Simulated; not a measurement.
CH$_{6}$Cl$_{2}$InP: molecular dynamics

System: CH$_{6}$Cl$_{2}$InP, SMILES [CH3][In-]([PH3+])([Cl])[Cl].
Method: UKS revPBE-d3bjatm/def2-SVP.

The geometry comes from this level: PBE0-D4/def2-TZVP. Figures and captions count atoms from 1; the log counts them from 0 in places.

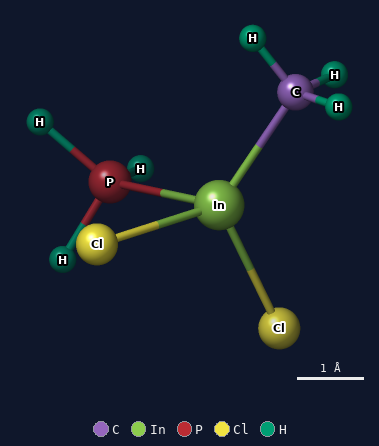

The starting structure (ball-and-stick view, seen at an oblique angle). Sticks mark near contacts.

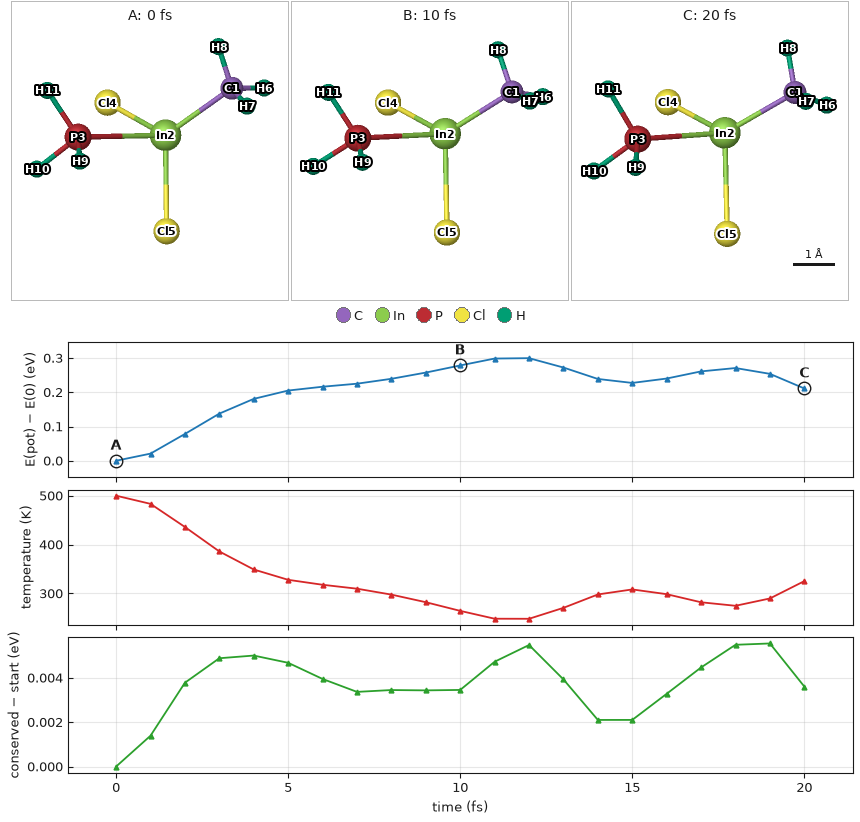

Frames of the molecular dynamics (ball-and-stick, seen at a tilt) above the curves, on which the letters mark them. The trajectory kept here has 21 frames over 20 fs. The temperature starts at 500 K, ranges from 248 to 500 K and averages 283 K over the second half. The potential energy ends 0.211 eV above its first value. The conserved quantity stays within 0.0055 eV. After an unweighted best fit of the last frame on the first, the root-mean-square displacement is 0.18 Å, and H8 has moved furthest (0.31 Å).

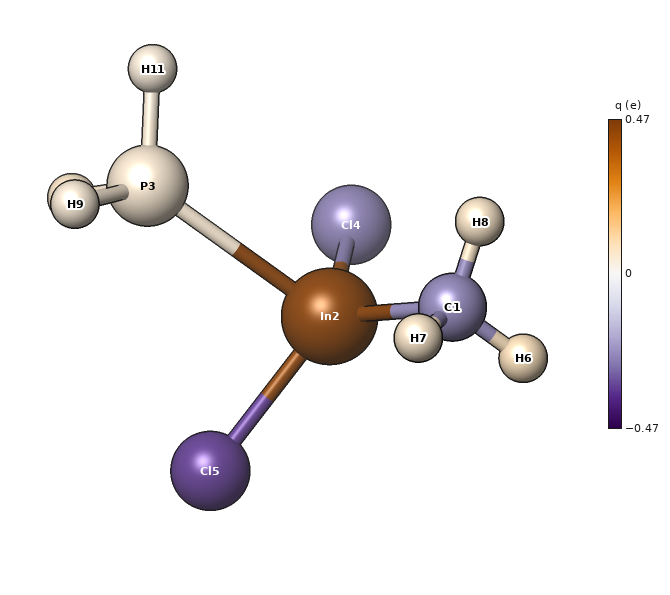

Mulliken charges, as the colour of each atom (ball-and-stick view, seen at a tilt; atoms are numbered from 1 in the order of the input). By element: C −0.24, In +0.45, P +0.05, Cl −0.35 to −0.28 and H +0.04 to +0.08 e.

The input and output of the run follow.

Input
```yaml
crystal:
  periodic: [false, false, false]
  atoms:
    - {symbol: C, position_ang: [-2.075963, 0.146952, 0.717033]}
    - {symbol: In, position_ang: [-0.546453, 0.332516, -0.757726]}
    - {symbol: P, position_ang: [1.935161, -0.406366, 0.172577]}
    - {symbol: Cl, position_ang: [-0.310018, -1.228590, -2.513616]}
    - {symbol: Cl, position_ang: [0.350767, 2.430066, -1.367097]}
    - {symbol: H, position_ang: [-3.032372, 0.418029, 0.269923]}
    - {symbol: H, position_ang: [-1.866274, 0.817074, 1.550089]}
    - {symbol: H, position_ang: [-2.124296, -0.883052, 1.069020]}
    - {symbol: H, position_ang: [2.616146, 0.288396, 1.193598]}
    - {symbol: H, position_ang: [2.867660, -0.245484, -0.868617]}
    - {symbol: H, position_ang: [2.251041, -1.726440, 0.555318]}
basis:
  gaussian: {orbitals: def2-SVP}
magnetization: {spin_polarized: true, initial_magnetization: 0}
hamiltonian: {xc: {name: revPBE}, dispersion: d3bjatm}
md: {timestep: 1 fs, n_steps: 20, ensemble: nvt_nose_hoover, temperature: 500, initial_velocities: maxwell_boltzmann, seed: 177}
```

Run as:
```bash
dft run in.yaml --threads 8 --pin off --events-out ev --progress --plain --max-ram 18278MiB
```

Output
```
Functional definition: revPBE
  name "revPBE"
  cite "Zhang & Yang, Phys. Rev. Lett. 80, 890 (1998) doi:10.1103/PhysRevLett.80.890"
  cite "Perdew, Burke & Ernzerhof, Phys. Rev. Lett. 77, 3865 (1996) doi:10.1103/PhysRevLett.77.3865"
  parameter kappa = 1.245
  parameter beta = 0.06672455060314922
  exchange = pbe_x(kappa = kappa, mu = beta*pi^2/3)
  correlation = pbe_c(beta = beta)
1419 factors; their error is unknown
mean field evaluation 1: about -40619.5676 eV, gradient 4.1e1 eV
mean field evaluation 2: about -40602.4843 eV, gradient 6.1e1 eV
mean field evaluation 4: about -40628.3745 eV, gradient 5.0e0 eV
mean field evaluation 8: about -40628.4752 eV, gradient 1.0e-1 eV
mean field evaluation 16: about -40628.4753 eV, gradient 1.9e-5 eV
mean field -40628.47526585 eV, -1493.0689270503 hartree, gradient 1.9e-5 eV, S^2 0.000000; 0 other end points of the search recorded, 0 dependent functions left out
the calculation of the forces begins
reference -40628.47533078 eV, -1493.0689294364 hartree; 41, 41 occupied and 83, 83 virtual orbitals, 1419 factors
md step     0: t =     0.00 fs  T =   500.0 K  F+E_penalty+E_count = -40629.14725737 eV  E_kin = 0.581670 eV  conserved = -40628.56558737 eV  (28 SCF iters)
these checks for a lower state are left out or cut short: starts, cluster_reference, orbital_swaps, neighbouring_geometries, increment
1419 factors; their error is unknown
mean field -40628.45372021 eV, -1493.0681352628 hartree, gradient 1.0e-5 eV, S^2 0.000000; 0 other end points of the search recorded, 0 dependent functions left out
[... from here on the field's lines of each further geometry are left out, up to the last ...]
md step     1: t =     1.00 fs  T =   483.3 K  F+E_penalty+E_count = -40629.12641125 eV  E_kin = 0.562214 eV  conserved = -40628.56419739 eV  (29 SCF iters, 3 dispersion substeps)
md step     2: t =     2.00 fs  T =   436.0 K  F+E_penalty+E_count = -40629.06898541 eV  E_kin = 0.507181 eV  conserved = -40628.56180935 eV  (30 SCF iters, 3 dispersion substeps)
md step     3: t =     3.00 fs  T =   385.9 K  F+E_penalty+E_count = -40629.00963257 eV  E_kin = 0.448949 eV  conserved = -40628.56070557 eV  (30 SCF iters, 3 dispersion substeps)
md step     4: t =     4.00 fs  T =   349.0 K  F+E_penalty+E_count = -40628.96657600 eV  E_kin = 0.406047 eV  conserved = -40628.56058488 eV  (31 SCF iters, 3 dispersion substeps)
md step     5: t =     5.00 fs  T =   327.9 K  F+E_penalty+E_count = -40628.94227129 eV  E_kin = 0.381471 eV  conserved = -40628.56091062 eV  (29 SCF iters, 3 dispersion substeps)
md step     6: t =     6.00 fs  T =   317.8 K  F+E_penalty+E_count = -40628.93113035 eV  E_kin = 0.369680 eV  conserved = -40628.56163884 eV  (31 SCF iters, 3 dispersion substeps)
md step     7: t =     7.00 fs  T =   309.7 K  F+E_penalty+E_count = -40628.92227605 eV  E_kin = 0.360344 eV  conserved = -40628.56222203 eV  (31 SCF iters, 3 dispersion substeps)
md step     8: t =     8.00 fs  T =   297.6 K  F+E_penalty+E_count = -40628.90798665 eV  E_kin = 0.346264 eV  conserved = -40628.56213936 eV  (30 SCF iters, 3 dispersion substeps)
md step     9: t =     9.00 fs  T =   282.1 K  F+E_penalty+E_count = -40628.88978776 eV  E_kin = 0.328198 eV  conserved = -40628.56215440 eV  (31 SCF iters, 3 dispersion substeps)
md step    10: t =    10.00 fs  T =   264.4 K  F+E_penalty+E_count = -40628.86895960 eV  E_kin = 0.307557 eV  conserved = -40628.56213444 eV  (30 SCF iters, 3 dispersion substeps)
md step    11: t =    11.00 fs  T =   248.3 K  F+E_penalty+E_count = -40628.84884334 eV  E_kin = 0.288896 eV  conserved = -40628.56086332 eV  (30 SCF iters, 3 dispersion substeps)
md step    12: t =    12.00 fs  T =   248.2 K  F+E_penalty+E_count = -40628.84771244 eV  E_kin = 0.288727 eV  conserved = -40628.56011006 eV  (30 SCF iters, 3 dispersion substeps)
md step    13: t =    13.00 fs  T =   270.6 K  F+E_penalty+E_count = -40628.87505847 eV  E_kin = 0.314772 eV  conserved = -40628.56165984 eV  (30 SCF iters, 3 dispersion substeps)
md step    14: t =    14.00 fs  T =   298.0 K  F+E_penalty+E_count = -40628.90843197 eV  E_kin = 0.346622 eV  conserved = -40628.56348585 eV  (30 SCF iters, 3 dispersion substeps)
md step    15: t =    15.00 fs  T =   308.2 K  F+E_penalty+E_count = -40628.92003555 eV  E_kin = 0.358579 eV  conserved = -40628.56348497 eV  (30 SCF iters, 3 dispersion substeps)
md step    16: t =    16.00 fs  T =   298.5 K  F+E_penalty+E_count = -40628.90719057 eV  E_kin = 0.347291 eV  conserved = -40628.56230784 eV  (31 SCF iters, 3 dispersion substeps)
md step    17: t =    17.00 fs  T =   282.0 K  F+E_penalty+E_count = -40628.88632532 eV  E_kin = 0.328004 eV  conserved = -40628.56112123 eV  (30 SCF iters, 3 dispersion substeps)
md step    18: t =    18.00 fs  T =   274.8 K  F+E_penalty+E_count = -40628.87654560 eV  E_kin = 0.319650 eV  conserved = -40628.56009977 eV  (29 SCF iters, 3 dispersion substeps)
md step    19: t =    19.00 fs  T =   289.8 K  F+E_penalty+E_count = -40628.89349633 eV  E_kin = 0.337101 eV  conserved = -40628.56003973 eV  (30 SCF iters, 3 dispersion substeps)
the calculation of the forces begins
reference -40628.26594476 eV, -1493.0612346421 hartree; 41, 41 occupied and 83, 83 virtual orbitals, 1419 factors
1419 factors; their error is unknown
mean field evaluation 192: about -40628.2659 eV, gradient 1.0e-5 eV
mean field -40628.26587980 eV, -1493.0612322549 hartree, gradient 1.1e-5 eV, S^2 0.000000; 1 other end points of the search recorded, 0 dependent functions left out
the calculation of the forces begins
reference -40628.26594476 eV, -1493.0612346421 hartree; 41, 41 occupied and 83, 83 virtual orbitals, 1419 factors
md step    20: t =    20.00 fs  T =   325.2 K  F+E_penalty+E_count = -40628.93619033 eV  E_kin = 0.378362 eV  conserved = -40628.56198233 eV  (30 SCF iters, 3 dispersion substeps)
Total energy: -40628.93625529 eV, -1493.0858680996 hartree
Atom 0 at    -2.129530     0.274156     0.635366 Å, force    -1.101372    -0.769795    -0.693087 eV/Å
Atom 1 at    -0.554480     0.279651    -0.749902 Å, force     0.555306     1.702234     0.230561 eV/Å
Atom 2 at     1.944749    -0.365230     0.108681 Å, force     1.288844    -0.585817     0.743293 eV/Å
Atom 3 at    -0.307891    -1.225410    -2.473304 Å, force     0.149864    -0.950025    -1.083018 eV/Å
Atom 4 at     0.385365     2.505263    -1.334799 Å, force    -0.152767    -0.545951     0.109535 eV/Å
Atom 5 at    -2.949060     0.817391     0.100336 Å, force     0.163693    -0.137096     0.458072 eV/Å
Atom 6 at    -1.880002     0.710068     1.583537 Å, force     0.251755     0.714028     0.890398 eV/Å
Atom 7 at    -2.427573    -0.781022     0.804110 Å, force    -0.130818     0.077305    -0.056802 eV/Å
Atom 8 at     2.750818     0.377383     1.075765 Å, force    -0.506431    -0.233046    -0.224556 eV/Å
Atom 9 at     2.932555    -0.236541    -0.944048 Å, force    -0.415189    -0.285959     0.185909 eV/Å
Atom 10 at     2.251695    -1.733165     0.641389 Å, force    -0.102886     1.014123    -0.560304 eV/Å
Dipole moment:     0.349185    -0.530459     0.867204 e Å
```

Trajectory as extended XYZ (Å, eV, eV/Å), 9 of the 21 frames kept, from step=0 to step=20
```
11
Properties=species:S:1:pos:R:3:forces:R:3 step=0 time_fs=0.0 energy=-40629.14726 temperature=500.0
C    -2.0760    0.1470    0.7170    0.0830  -0.0091  -0.0174
In   -0.5465    0.3325   -0.7577   -0.2205  -0.0143   0.1732
P     1.9352   -0.4064    0.1726   -0.4711   0.0995  -0.0504
Cl   -0.3100   -1.2286   -2.5136    0.0833  -0.4191  -0.4532
Cl    0.3508    2.4301   -1.3671    0.2567   0.5481  -0.1516
H    -3.0324    0.4180    0.2699   -0.4949   0.1509  -0.2661
H    -1.8663    0.8171    1.5501    0.1219   0.3566   0.4455
H    -2.1243   -0.8831    1.0690   -0.0158  -0.5522   0.1877
H     2.6161    0.2884    1.1936    0.2404   0.2035   0.3119
H     2.8677   -0.2455   -0.8686    0.2856   0.0428  -0.2988
H     2.2510   -1.7264    0.5553    0.1314  -0.4067   0.1191
11
Properties=species:S:1:pos:R:3:forces:R:3 step=2 time_fs=2.0 energy=-40629.06898 temperature=436.0
C    -2.0675    0.1632    0.6997    0.2655   0.6913   1.2711
In   -0.5482    0.3257   -0.7570    0.0655   0.3449   0.0997
P     1.9368   -0.3991    0.1650   -0.4660  -1.0630   0.8950
Cl   -0.3103   -1.2247   -2.5056    0.0864  -0.5203  -0.5690
Cl    0.3537    2.4371   -1.3636    0.2217   0.4140  -0.1229
H    -3.0071    0.4499    0.2479   -0.7950   0.2505  -0.4462
H    -1.8976    0.8432    1.5950    0.0135  -0.6591  -0.6850
H    -2.1331   -0.8870    0.9862   -0.0413  -0.4736   0.3681
H     2.5962    0.3130    1.2164    0.1585  -0.0500  -0.0943
H     2.8404   -0.2872   -0.8822    0.6593   0.2055  -0.5750
H     2.2618   -1.7889    0.5537   -0.1682   0.8598  -0.1415
11
Properties=species:S:1:pos:R:3:forces:R:3 step=5 time_fs=5.0 energy=-40628.94227 temperature=327.9
C    -2.0547    0.1911    0.6812   -1.4090  -0.1686   1.0020
In   -0.5507    0.3157   -0.7558    0.4812   0.8317  -0.0254
P     1.9385   -0.3907    0.1557    0.1372  -1.3533   0.7343
Cl   -0.3105   -1.2199   -2.4948    0.0873  -0.6617  -0.7279
Cl    0.3586    2.4485   -1.3586    0.1587   0.2201  -0.0821
H    -3.0134    0.5114    0.1892    0.3793  -0.1443   0.1463
H    -1.9422    0.8344    1.6124    0.1661  -0.7332  -0.7239
H    -2.1492   -0.9141    0.8871   -0.0530   0.6969   0.3170
H     2.5767    0.3438    1.2396    0.0863  -0.3254  -0.5433
H     2.8427   -0.3345   -0.9379    0.2474   0.2928   0.0689
H     2.2650   -1.8172    0.5410   -0.2816   1.3451  -0.1659
11
Properties=species:S:1:pos:R:3:forces:R:3 step=8 time_fs=8.0 energy=-40628.90799 temperature=297.6
C    -2.0513    0.2175    0.6688   -2.0501  -1.2820  -0.9191
In   -0.5529    0.3063   -0.7546    0.8027   1.2338  -0.0592
P     1.9404   -0.3858    0.1483    0.3023  -0.3323  -0.4774
Cl   -0.3104   -1.2167   -2.4857    0.0866  -0.7898  -0.8708
Cl    0.3639    2.4604   -1.3538    0.0818   0.0404  -0.0466
H    -2.9948    0.5630    0.1399    0.5992  -0.2192   0.3576
H    -1.9718    0.7724    1.5813    0.4083   0.5097   1.0407
H    -2.1704   -0.8910    0.8165   -0.1252   0.5572   0.3884
H     2.5662    0.3492    1.2201    0.2323  -0.1950  -0.3764
H     2.8659   -0.3568   -0.9878   -0.3105   0.3322   0.7566
H     2.2463   -1.7402    0.5165   -0.0272   0.1450   0.2062
11
Properties=species:S:1:pos:R:3:forces:R:3 step=10 time_fs=10.0 energy=-40628.86896 temperature=264.4
C    -2.0571    0.2307    0.6582   -1.2352  -0.6746  -0.4604
In   -0.5540    0.3006   -0.7539    0.9744   1.4408  -0.0333
P     1.9421   -0.3833    0.1428   -0.1446   0.8090  -1.1594
Cl   -0.3103   -1.2157   -2.4809    0.0907  -0.8643  -0.9584
Cl    0.3675    2.4685   -1.3507    0.0307  -0.0732  -0.0238
H    -2.9548    0.5874    0.1230   -0.1863   0.1229   0.0323
H    -1.9736    0.7461    1.5966    0.3789   0.5293   0.8727
H    -2.1901   -0.8478    0.7874   -0.2527  -0.4234   0.4551
H     2.5695    0.3427    1.1880    0.3979   0.0679  -0.0161
H     2.8696   -0.3560   -0.9888   -0.3238   0.3204   0.7060
H     2.2310   -1.6749    0.5080    0.2700  -1.2548   0.5854
11
Properties=species:S:1:pos:R:3:forces:R:3 step=12 time_fs=12.0 energy=-40628.84771 temperature=248.2
C    -2.0667    0.2418    0.6463   -0.2619   0.0909   1.2985
In   -0.5548    0.2953   -0.7531    1.0881   1.5817   0.0046
P     1.9436   -0.3799    0.1360   -0.5973   0.9731  -1.0102
Cl   -0.3101   -1.2156   -2.4770    0.1007  -0.9217  -1.0314
Cl    0.3712    2.4764   -1.3476   -0.0135  -0.1831   0.0009
H    -2.9220    0.6167    0.1072   -0.9466   0.4953  -0.2794
H    -1.9614    0.7386    1.6420    0.1752  -0.0533  -0.5311
H    -2.2195   -0.8198    0.7755   -0.3473  -0.9472   0.4194
H     2.5877    0.3386    1.1551    0.4739   0.2693   0.2646
H     2.8618   -0.3431   -0.9638   -0.0108   0.2601   0.2282
H     2.2254   -1.6549    0.5210    0.3394  -1.5650   0.6358
11
Properties=species:S:1:pos:R:3:forces:R:3 step=15 time_fs=15.0 energy=-40628.92004 temperature=308.2
C    -2.0833    0.2582    0.6365   -0.9693  -0.5775   1.5161
In   -0.5553    0.2884   -0.7520    1.0505   1.6792   0.0812
P     1.9446   -0.3730    0.1239   -0.5262  -0.5997   0.7676
Cl   -0.3095   -1.2173   -2.4734    0.1205  -0.9649  -1.0946
Cl    0.3766    2.4880   -1.3429   -0.0661  -0.3372   0.0415
H    -2.9326    0.6927    0.0699   -0.1393   0.0940   0.4017
H    -1.9326    0.7225    1.6660   -0.0445  -0.1448  -1.1299
H    -2.2870   -0.8321    0.7846   -0.1795   0.3191   0.0625
H     2.6466    0.3505    1.1233    0.1536   0.1159   0.1135
H     2.8557   -0.3063   -0.9188    0.6145   0.0979  -0.6687
H     2.2376   -1.7171    0.5789   -0.0141   0.3180  -0.0908
11
Properties=species:S:1:pos:R:3:forces:R:3 step=18 time_fs=18.0 energy=-40628.87655 temperature=274.8
C    -2.1070    0.2706    0.6364   -1.8025  -1.2766  -0.5302
In   -0.5550    0.2827   -0.7508    0.7783   1.7048   0.1778
P     1.9443   -0.3674    0.1136    0.5919  -1.0143   1.2895
Cl   -0.3086   -1.2214   -2.4724    0.1392  -0.9656  -1.1023
Cl    0.3820    2.4987   -1.3381   -0.1160  -0.4713   0.0835
H    -2.9572    0.7768    0.0649    0.6011  -0.3863   0.8657
H    -1.9046    0.7001    1.6089    0.1611   0.6423   0.5307
H    -2.3701   -0.8237    0.8001   -0.0174   0.8318  -0.1584
H     2.7175    0.3714    1.1001   -0.3547  -0.2048  -0.2267
H     2.8945   -0.2615   -0.9221    0.1847  -0.1320  -0.3543
H     2.2504   -1.7603    0.6313   -0.1657   1.2718  -0.5753
11
Properties=species:S:1:pos:R:3:forces:R:3 step=20 time_fs=20.0 energy=-40628.93619 temperature=325.2
C    -2.1295    0.2742    0.6354   -1.1014  -0.7698  -0.6931
In   -0.5545    0.2797   -0.7499    0.5553   1.7022   0.2306
P     1.9447   -0.3652    0.1087    1.2888  -0.5858   0.7433
Cl   -0.3079   -1.2254   -2.4733    0.1499  -0.9500  -1.0830
Cl    0.3854    2.5053   -1.3348   -0.1528  -0.5460   0.1095
H    -2.9491    0.8174    0.1003    0.1637  -0.1371   0.4581
H    -1.8800    0.7101    1.5835    0.2518   0.7140   0.8904
H    -2.4276   -0.7810    0.8041   -0.1308   0.0773  -0.0568
H     2.7508    0.3774    1.0758   -0.5064  -0.2330  -0.2246
H     2.9326   -0.2365   -0.9440   -0.4152  -0.2860   0.1859
H     2.2517   -1.7332    0.6414   -0.1029   1.0141  -0.5603
```

Key numbers

| quantity | value |
| --- | --- |
| outcome | finished |
| mean temperature over the second half | 283 K |
| trajectory | 20 steps, 20 fs |
| ensemble | nvt_nose_hoover |
| temperature in the input | 500 K |
| time step | 1 fs |
| potential energy (last step) | −40628.9363 eV |
| mean-field energy (last step) | −40628.2659 eV |
| dispersion energy (last step) | −0.6703 eV |
| SCF solution under orbital rotations (last step) | stable |
| largest force (length of the vector) (last step) | 1.805 eV/Å |
| dipole moment (last step) | 5.16 D |
| hardware | 8 threads of Arm Neoverse V1, 23 GiB of memory available, shared host |
| wall time | 31 s (CPU time 3.7 min) |
| peak memory | 0.53 GiB |

So short a trajectory is not equilibrated. The mean temperature stays far from the 500 K of the thermostat over the second half: the run isn't equilibrated.
